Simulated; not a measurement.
# AgCl (Fm-3m): band gap by G0W0 on PBE, part 2 of 2

How far does one-shot GW move the PBE gap of AgCl (Fm-3m)?

PBE, then G0W0 on it, plane waves, PAW. Known limits of the many-body steps: not at the basis limit; d shell near the gap, gap tends to lie low; no spin-orbit coupling; coarse k mesh.

So far. Step 2 (The PBE band structure): The gap is indirect, with the least direct gap 2.00 eV higher. Step 3 (The quasiparticle correction): The gap on the mesh goes from 0.92 eV to 2.12 eV, a correction of +1.20 eV. Between the two edge states, bare exchange in place of the xc potential would open the gap by 8.95 eV, and correlation takes back 7.76 eV.

In doubt: one-shot GW on d or f shells is unsure (step 3), so the values of those runs are not to be relied on.

## Step 3: The quasiparticle correction (continued)

Level of this step: G0W0 on PBE, plane waves, PAW.

Limits: finite bands, cutoff and mesh; d shell near the gap, gap tends to lie low; no spin-orbit coupling; coarse k mesh. v1 is the top filled band, c1 the lowest empty one. The levels before and after the correction (eV, zero at the valence-band top of each column):

```csv
,conduction bottom,valence top
Kohn-Sham,0.92,0.00
G0W0,2.12,0.00
```

```csv
,level,occupation,energy (eV)
Kohn-Sham,Γ v2-v1,2,-2.206
Kohn-Sham,Γ c1,0,0.920
Kohn-Sham,Γ c2,0,10.715
Kohn-Sham,(0 0 -0.5) v2-v1,2,0.000
Kohn-Sham,(0 0 -0.5) c1,0,4.309
Kohn-Sham,(0 0 -0.5) c2,0,6.392
G0W0,Γ v2-v1,2,-2.207
G0W0,Γ c1,0,2.118
G0W0,Γ c2,0,12.273
G0W0,(0 0 -0.5) v2-v1,2,0.000
G0W0,(0 0 -0.5) c1,0,5.488
G0W0,(0 0 -0.5) c2,0,7.933
```

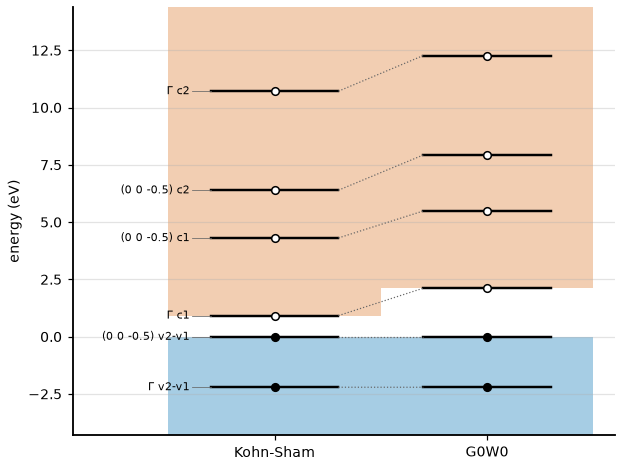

Levels before and after the correction. Shaded: valence and conduction bands. Filled marks are occupied levels, open marks empty ones.

Mean over the mesh in bins of 0.25 1/Å. Table of static inverse dielectric function, diagonal by length of q+G:

```csv
length of q+G (Å⁻¹),"static inverse dielectric function, diagonal"
0.35,0.235
0.80,0.324
1.28,0.448
1.77,0.562
2.50,0.717
3.01,0.796
3.51,0.850
4.01,0.891
4.51,0.921
5.00,0.943
5.75,0.964
6.25,0.974
6.74,0.981
7.19,0.986
```

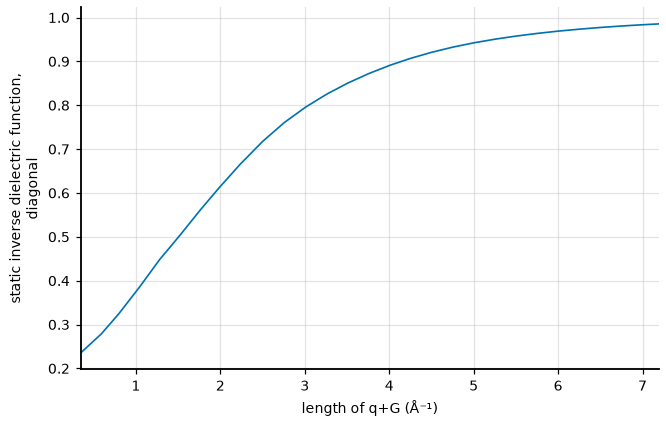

Static inverse dielectric function, diagonal against length of q+G.

How the two edges are built up, in eV (the quasiparticle level is the starting level plus Σx plus Σc less Vxc):

```csv
run,edge,start,Σx,Σc,Vxc,Z,QP
G0W0,valence top,7.65,-30.25,3.78,-25.42,0.76,6.60
G0W0,conduction bottom,8.57,-8.13,-3.97,-12.26,0.81,8.72
```

## Step 4: Spin-orbit coupling

Spin-orbit coupling can split or shift the edges; a non-collinear run measures by how much.

This step: DFT, PBE with spin-orbit coupling, plane waves, PAW.

Contents of input.yaml:

```yaml
crystal:
  lattice:
    - [0.0, 2.7985, 2.7985]
    - [2.7985, 0.0, 2.7985]
    - [2.7985, 2.7985, 0.0]
  atoms:
    - { symbol: Ag, position: [0.0, 0.0, 0.0] }
    - { symbol: Cl, position: [0.5, 0.5, 0.5] }
kpoints:
  mp_grid: { grid: [8, 8, 8] }
  band_path:
    path:
      - [0.0, 0.0, 0.0]
      - [0.5, 0.0, 0.5]
      - [0.625, 0.25, 0.625]
      - [0.375, 0.375, 0.75]
      - [0.5, 0.5, 0.5]
      - [0.5, 0.25, 0.75]
      - [0.0375, 0.0375, 0.075]
    npoints: 1
hamiltonian:
  xc: pbe
scf:
  occupations: { method: fermi_dirac, width: 0.02 }
  n_extra_bands: 8
magnetization:
  noncollinear: true
  spin_orbit: true
output:
  eigenvalues: true
```

On the command line:

```sh
> dft run input.yaml --threads 3 --pin off --max-ram 92160MiB --backend cuda --events-out ev --progress --plain --runs-dir out --devices 1 --max-vram 13GiB  # rebuilt from the run's record
```

Numbers of over 12 decimals in the logs are rounded to 6 here.

What it wrote:

```text
[...]
GPUs: using 1 of 1 available (devices: 1).
[...]
non-collinear run that drives no moment, with spin-orbit: no starting moment large enough to seed its density (crystal.atoms[].spin), no starting occupations that ask for one, no magnetisation constraint and no magnetic field, so the semilocal B_xc is pinned to zero
[...]
GPU FFT provider: cuFFT
GPU libraries: cuBLAS 13.8.2, cuFFT 12.4.0, cuSOLVER 12.3.4
Crystal: 2 atoms, lattice volume = 43.833 Å³
Basis set: ecut = 420 eV, 869 PW (Γ)
Bands: 34, of which v1, the nominal top of the filled ones, is band 26 counted from 1 (25 counted from 0)
Symmetry: 48 space group operations + 48 with time reversal
[...]
k-points: 29 of 512
Projection manifold: j_resolved (fully-relativistic pseudo-atomic orbitals)
[...]
GPU buffer pool allocated for 19683 grid points (all kernels)
[...]
SCF iter   1: F=—  HF=-8673.907451 eV  |F-HF|=—  |Δ(HF+E_count)|=         —  Δρ=6.10e-2  dr2=2.02e0  dr2_m=0.00e0 (ungated)  ethr=3.10e-3  |M|=0.00e0 ∫|m|=0.00e0 μB  |m|>n=0.0e0 m-floor=0.0e0 τ_xc=0.0e0  β_m=0.30  ⟨swp⟩=8.2  Hψ=2521  notcnv=0
[...]
SCF iter   7: F=-8673.248977 eV  HF=-8673.248977 eV  |F-HF|=5.92e-9  |Δ(HF+E_count)|=   2.68e-7  Δρ=3.60e-6  dr2=4.09e-9  dr2_m=0.00e0 (ungated)  ethr=3.85e-10  |M|=0.00e0 ∫|m|=0.00e0 μB  |m|>n=0.0e0 m-floor=0.0e0 τ_xc=0.0e0  ⟨swp⟩=6.8  Hψ=1879  notcnv=0
SCF 1 converged in 7 iterations: F = -8673.248977 eV  dr2 = 4.09e-9
[...]
SCF converged after 7 iterations
Magnetization: |M| = 0.0000 μB,  M = (+0.0000, +0.0000, +0.0000) μB
Absolute magnetization: 0.0000 μB (∫|m|)
  site 0: m = (+0.0000, +0.0000, +0.0000) μB, |m| = 0.0000 μB  (R = 1.15 Å)
  site 1: m = (+0.0000, +0.0000, +0.0000) μB, |m| = 0.0000 μB  (R = 1.15 Å)
Free energy (F): -8673.248977 eV
[...]
Internal energy: -8673.248977 eV  (E = F + TS)
E sigma→0 (E₀):  -8673.248977 eV
Fermi energy:    8.146567 eV
[...]
--- Band table (eV; the first three rows and the last of 29) ---
  k-point 0: bands = [... 22 lower, 5.5487, 5.5487, 5.5487, 5.5487, 8.5673, 8.5673, 18.3397, 18.3397, ... 4 higher]
  k-point 1: bands = [... 22 lower, 6.1860, 6.1860, 6.2110, 6.2110, 9.2625, 9.2625, 17.0629, 17.0629, ... 4 higher]
  k-point 2: bands = [... 22 lower, 6.8942, 6.8942, 6.9313, 6.9313, 10.5582, 10.5582, 15.4223, 15.4223, ... 4 higher]
  k-point 28: bands = [... 22 lower, 5.9890, 5.9890, 6.5787, 6.5787, 11.8047, 11.8047, 15.4263, 15.4263, ... 4 higher]
```

Wall time 13 s (1 × NVIDIA H100 80GB HBM3 (shared by 6 runs) with 3 threads of AMD EPYC 7R13 (Zen 3), shared host); peak memory 0.97 GiB; 21 s of CPU time.

This step gave:

- gap: 0.8782 eV
- valence top at: L
- conduction bottom at: Γ
- least direct gap: 2.868 eV

The gap stands −0.04 eV against PBE.

With spin-orbit coupling the PBE gap goes from 0.920 eV to 0.878 eV, a change of −0.042 eV, read at the same corners and edge points and on the mesh. Added to the G0W0 gap, 2.118 eV, it gives 2.076 eV.

## Step 5: Outcome

* PBE gap: 0.92 eV, indirect
* G0W0 gap on the mesh: 2.12 eV, from k = (0.000, 0.000, -0.500) to k = Γ
* with the spin-orbit change: 2.08 eV
* GW settings: 6×6×6 mesh, 281 empty bands, screening to 200 eV
* known limits: not at the basis limit; d shell near the gap, gap tends to lie low; coarse k mesh

In words: The correction moves the gap on the mesh from 0.92 eV to 2.12 eV (+1.20 eV): the valence edge shifts by −1.04 eV and the conduction edge by +0.16 eV on the run's own scale. Z is 0.76 and 0.81 at the edges, as usual for well-defined quasiparticles. The GW step took 42 s, about 5.1 times the 8.3 s of the PBE step. The run is at finite bands, cutoff and mesh; with a second rung (143 bands and 120 eV gave 2.07 eV, 294 bands and 200 eV 2.12 eV), a line in one over the bands estimates the limit at 2.16 eV on this mesh. The 6×6×6 mesh is coarse for this cell (its supercell is 24 Å along the shortest edge). The RPA ε∞ on it, from the PBE start, is 4.85; such meshes misread the long-range screening, most where the gap is narrow. A d shell, filled or nearly so, lies near the gap. One-shot GW converges very slowly in bands there, not always from below, and on a semilocal start the gap tends to come out low; starts rich in exact exchange can overshoot instead.

[Paths, hosts, dates, memory and timing lines, banners, echoed tables and standing remarks are left out of the program output.]

[Logs are printed without paths, hosts, clocks, repeated set-up lines and the standing remarks that a program may print on its own settings, such as how far it seeks lower states.]

[Runs of the session that timed out or met a known fault of the program may be left out.]

[Cells called generated may have been cut or substituted from an entry of the Crystallography Open Database or the Materials Project.]

[Hosts, paths, dates, database ids (printed as entryN), source tags and the programs' standing remarks are cut or masked in the printed files.]
